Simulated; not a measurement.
# B2H (quartet): one geometry, many settings at distance B1–B2 = 1.520 Å

Aim: run B2H (quartet) at one geometry under a spread of methods and options, and see what each costs and gives.

Program: an electronic-structure code, Gaussian basis. Level of theory: the settings change from run to run. These are calculated values, not measurements.

22 further runs of the same task are left out: 15 that didn't finish, 7 set aside as unsound or not needed.

## 1. The system

The geometry derives from a PBE0/def2-TZVP stationary point (not a proven minimum). One bond is set to the value named and the two fragments are kept rigid.

3 atoms, charge 0, spin multiplicity 4.

Atoms are counted from 1 here; the program's logs count them from 0.

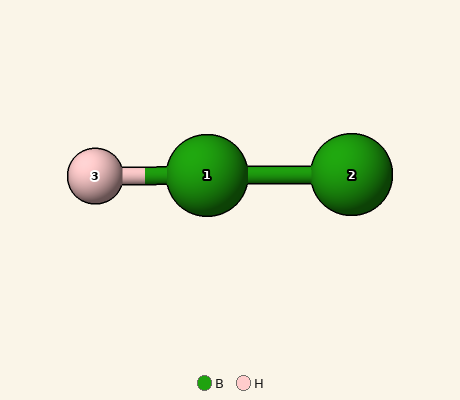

The geometry (boron green, hydrogen pink); atoms are numbered from 1 in the order of the file.

As a file:

```xyz
3
B2H
B     0.0000    0.0000    0.1141
B     0.0000    0.0000   -1.4064
H     0.0000    0.0000    1.2923
```

## 2. CCSD on UHF/6-31G

The input, in.yaml:

```yaml
crystal:
  periodic: [false, false, false]
  atoms:
    - {symbol: B, position_ang: [0.000000, 0.000000, 0.114060]}
    - {symbol: B, position_ang: [0.000000, 0.000000, -1.406367]}
    - {symbol: H, position_ang: [0.000000, 0.000000, 1.292307]}
basis:
  gaussian: {orbitals: 6-31G}
magnetization: {spin_polarized: true, initial_magnetization: 3}
correlation: {method: ccsd, electrons: outside_noble_gas, diis_vectors: 1}
scf: {lower_state_search: full}
```

Run with:

```console
> dft run in.yaml --threads 1 --pin off --events-out ev --progress --plain --max-ram 2393MiB
```

Log, cut to the lines that bear on the results:

```text
Functional definition: HF
  name "HF"
  cite "Fock, Z. Phys. 61, 126 (1930) doi:10.1007/BF01340294"
  parent pbe
[...]
284 factors; integrals over basis functions are off by at most 2.3e-4 eV
[...]
mean field -1354.55601219 eV, -49.7790152971 hartree, gradient 2.0e-6 eV, S^2 3.755455; 4 other end points of the search recorded, 0 dependent functions left out
2 core orbitals not correlated: weight in the atoms' cores, before any rotation towards them, 1.000 or more for the frozen orbitals, at most 0.000 for the correlated occupied ones
reference -1354.55601219 eV, -49.7790152971 hartree; 5, 2 occupied and 13, 16 virtual orbitals, 284 factors
second order -1.73331810 eV of doubles, -0.00000000 eV of singles
cycle   1  -2.09072093 eV  change   -3.6e-1 eV  update   5.3e-2
[...]
cycle  15  -2.28265051 eV  change   -3.1e-6 eV  update   2.1e-6
Total energy: -1356.83866270 eV, -49.8629011560 hartree
```

Run time: 0.27 s. Hardware: 1 thread of Arm Neoverse V1, shared host.

From the report: ⟨S²⟩ of the determinant 3.755 (pure quartet: 3.75); correlation -2.2827 eV; T1 0.017; largest double amplitude 0.10.

## 3. CCSDT(Q) on UHF/6-31G

in.yaml, as its differences from that of step 2:

```diff
@@ -9,3 +9,4 @@
 magnetization: {spin_polarized: true, initial_magnetization: 3}
-correlation: {method: ccsd, electrons: outside_noble_gas, diis_vectors: 1}
-scf: {lower_state_search: full}
+correlation: {method: ccsdt_q, electrons: outside_noble_gas}
+accuracy: high
+output: {forces: true}
```

Same command.

Log, cut to the lines that bear on the results:

```text
Functional definition: HF
  name "HF"
  cite "Fock, Z. Phys. 61, 126 (1930) doi:10.1007/BF01340294"
  parent pbe
[...]
454 factors; integrals over basis functions are off by at most 3.3e-9 eV
[...]
mean field -1354.55604582 eV, -49.7790165327 hartree, gradient 1.4e-8 eV, S^2 3.755455; 0 other end points of the search recorded, 0 dependent functions left out
2 core orbitals not correlated: weight in the atoms' cores, before any rotation towards them, 1.000 or more for the frozen orbitals, at most 0.000 for the correlated occupied ones
reference -1354.55604582 eV, -49.7790165327 hartree; 5, 2 occupied and 13, 16 virtual orbitals, 454 factors
second order -1.73333144 eV of doubles, -0.00000000 eV of singles
cycle   1  -2.09072685 eV  change   -3.6e-1 eV  update   5.6e-2
[...]
cycle  25  -2.35303794 eV  change  -1.6e-10 eV  update  4.9e-10
perturbative correction -0.00408411 eV, -0.0001500881 hartree
[...]
Total energy: -1356.91316786 eV, -49.8656391700 hartree
Atom 0 at     0.000000     0.000000     0.114060 Å, force     0.000000    -0.000000     0.766363 eV/Å
Atom 1 at     0.000000     0.000000    -1.406367 Å, force    -0.000000     0.000000    -1.105937 eV/Å
Atom 2 at     0.000000     0.000000     1.292307 Å, force    -0.000000     0.000000     0.339574 eV/Å
Dipole moment:     0.000000    -0.000000     0.107637 e Å
```

Run time: 8 s. Hardware: 1 thread of Arm Neoverse V1, shared host.

From the report: ⟨S²⟩ of the determinant 3.755 (pure quartet: 3.75); correlation -2.3571 eV; T1 0.018; largest double amplitude 0.10.

## 4. CCSDT on UHF/def2-SVP

in.yaml, as its differences from that of step 3:

```diff
@@ -7,6 +7,5 @@
 basis:
-  gaussian: {orbitals: 6-31G}
+  gaussian: {orbitals: def2-SVP}
 magnetization: {spin_polarized: true, initial_magnetization: 3}
-correlation: {method: ccsdt_q, electrons: outside_noble_gas}
-accuracy: high
+correlation: {method: ccsdt, electrons: valence}
 output: {forces: true}
```

Launched as before.

Log, cut to the lines that bear on the results:

```text
Functional definition: HF
  name "HF"
  cite "Fock, Z. Phys. 61, 126 (1930) doi:10.1007/BF01340294"
  parent pbe
[...]
563 factors; integrals over basis functions are off by at most 1.8e-7 eV
[...]
mean field -1353.82613139 eV, -49.7521926723 hartree, gradient 9.5e-7 eV, S^2 3.754697; 0 other end points of the search recorded, 0 dependent functions left out
2 core orbitals not correlated: weight in the atoms' cores, before any rotation towards them, 1.000 or more for the frozen orbitals, at most 0.000 for the correlated occupied ones
reference -1353.82613139 eV, -49.7521926723 hartree; 5, 2 occupied and 26, 29 virtual orbitals, 563 factors
second order -2.76169461 eV of doubles, -0.00000000 eV of singles
cycle   1  -3.23284392 eV  change   -4.7e-1 eV  update   6.1e-2
[...]
cycle  16  -3.56856181 eV  change    2.5e-7 eV  update   1.4e-7
[...]
Total energy: -1357.39469320 eV, -49.8833349001 hartree
Atom 0 at     0.000000     0.000000     0.114060 Å, force     0.000000    -0.000000     0.500207 eV/Å
Atom 1 at     0.000000     0.000000    -1.406367 Å, force     0.000000     0.000000    -0.869876 eV/Å
Atom 2 at     0.000000     0.000000     1.292307 Å, force    -0.000000    -0.000000     0.369669 eV/Å
Dipole moment:     0.000000     0.000000     0.143564 e Å
```

Run time: 15 s. Hardware: 1 thread of Arm Neoverse V1, shared host; peak memory 0.27 GiB.

From the report: ⟨S²⟩ of the determinant 3.755 (pure quartet: 3.75); correlation -3.5686 eV; T1 0.022; largest double amplitude 0.09.

## 5. CISD/x2c-TZVPPall

The input, in.yaml:

```yaml
crystal:
  periodic: [false, false, false]
  atoms:
    - {symbol: B, position_ang: [0.000000, 0.000000, 0.114060]}
    - {symbol: B, position_ang: [0.000000, 0.000000, -1.406367]}
    - {symbol: H, position_ang: [0.000000, 0.000000, 1.292307]}
basis:
  gaussian: {orbitals: x2c-TZVPPall}
magnetization: {spin_polarized: false, initial_magnetization: 3}
correlation: {active_space: {ras: {orbitals: [2, 3, 69], electrons: 7, max_holes: 2, max_particles: 2}, fixed_orbitals: true}}
scf: {lower_state_search: full}
```

The command is unchanged.

Log:

```text
Functional definition: HF
  name "HF"
  cite "Fock, Z. Phys. 61, 126 (1930) doi:10.1007/BF01340294"
  parent pbe
  exchange = exact_x
  correlation = 0
463 factors; integrals over basis functions are off by at most 1.1e-3 eV
mean field evaluation 1: about -1354.0866 eV, gradient 1.1e1 eV
mean field evaluation 2: about -1354.0891 eV, gradient 1.1e1 eV
mean field evaluation 4: about -1355.6352 eV, gradient 1.2e0 eV
mean field evaluation 8: about -1355.6815 eV, gradient 4.0e-3 eV
mean field evaluation 16: about -1309.6529 eV, gradient 8.0e1 eV
mean field evaluation 32: about -1355.6771 eV, gradient 3.5e-1 eV
mean field evaluation 64: about -1355.6815 eV, gradient 1.5e-5 eV
mean field -1355.68154911 eV, -49.8203780157 hartree, gradient 5.4e-6 eV, S^2 3.750000; 5 other end points of the search recorded, 0 dependent functions left out
reference -1355.68154911 eV, -49.8203780157 hartree; 7, 4 occupied and 69, 72 virtual orbitals, 463 factors
state -1359.64712859 eV, -49.9661103739 hartree
Total energy: -1359.64712859 eV, -49.9661103739 hartree
Relativity: scalar
```

Run time: 14 s. Hardware: 1 thread of Arm Neoverse V1, shared host.

From the report: 69,519 determinants.

## 6. CCSDT(Q)/B on UHF/def2-mTZVP

The input, in.yaml:

```yaml
crystal:
  periodic: [false, false, false]
  atoms:
    - {symbol: B, position_ang: [0.000000, 0.000000, 0.114060]}
    - {symbol: B, position_ang: [0.000000, 0.000000, -1.406367]}
    - {symbol: H, position_ang: [0.000000, 0.000000, 1.292307]}
basis:
  gaussian: {orbitals: def2-mTZVP}
magnetization: {spin_polarized: true, initial_magnetization: 3}
correlation: {method: ccsdt_q_b, electrons: outside_noble_gas}
scf: {lower_state_search: off}
output: {forces: true}
```

Launched as before.

Log, cut to the lines that bear on the results:

```text
Functional definition: HF
  name "HF"
  cite "Fock, Z. Phys. 61, 126 (1930) doi:10.1007/BF01340294"
  parent pbe
[...]
672 factors; integrals over basis functions are off by at most 2.1e-7 eV
[...]
mean field -1355.25067766 eV, -49.8045437821 hartree, gradient 4.8e-6 eV, S^2 3.755113; 0 other end points of the search recorded, 0 dependent functions left out
2 core orbitals not correlated: weight in the atoms' cores, before any rotation towards them, 1.000 or more for the frozen orbitals, at most 0.000 for the correlated occupied ones
reference -1355.25067766 eV, -49.8045437821 hartree; 5, 2 occupied and 34, 37 virtual orbitals, 672 factors
second order -2.65684477 eV of doubles, -0.00000000 eV of singles
cycle   1  -3.06344316 eV  change   -4.1e-1 eV  update   6.2e-2
[...]
cycle  16  -3.40955475 eV  change    2.3e-7 eV  update   1.7e-7
perturbative correction -0.00483528 eV, -0.0001776931 hartree
[...]
Total energy: -1358.66506769 eV, -49.9300203013 hartree
Atom 0 at     0.000000     0.000000     0.114060 Å, force     0.000000     0.000000     0.079196 eV/Å
Atom 1 at     0.000000     0.000000    -1.406367 Å, force     0.000000     0.000000    -0.023419 eV/Å
Atom 2 at     0.000000     0.000000     1.292307 Å, force    -0.000000    -0.000000    -0.055776 eV/Å
Dipole moment:    -0.000000     0.000000     0.145050 e Å
Checks for a lower state left out: starts, cluster_reference, orbital_swaps, neighbouring_geometries, increment
```

Run time: 74 s. Hardware: 1 thread of Arm Neoverse V1, shared host; peak memory 0.93 GiB.

From the report: ⟨S²⟩ of the determinant 3.755 (pure quartet: 3.75); correlation -3.4144 eV; T1 0.023; largest double amplitude 0.08.

## 7. The runs in one table

Where basis and cores are those of an earlier FCI/6-31G run (-1356.9141 eV), and the state is the same kind, the miss against it is given.

```
                       level         correlated  functions  energy (eV)  from FCI (meV)    time
           CCSD on UHF/6-31G  outside noble gas         20   -1356.8387            75.5  0.27 s
       CCSDT(Q) on UHF/6-31G  outside noble gas         20   -1356.9132             0.9     8 s
       CCSDT on UHF/def2-SVP            valence         33   -1357.3947                    15 s
           CISD/x2c-TZVPPall  outside noble gas         76   -1359.6471                    14 s
CCSDT(Q)/B on UHF/def2-mTZVP  outside noble gas         41   -1358.6651                    74 s
```

## 8. Outcome

| quantity | value |
| --- | --- |
| runs | 5 |
| quickest | CCSD on UHF/6-31G, 0.27 s |
| slowest | CCSDT(Q)/B on UHF/def2-mTZVP, 74 s |

In words: Total energies in different bases, with other cores or another treatment of relativity can't be set against each other. CCSDT(Q)/B on UHF/def2-mTZVP took 274 times as long as CCSD on UHF/6-31G; the jobs differ in more than the method. Among the correlated runs with a miss given, it spans +1 to +75 meV.
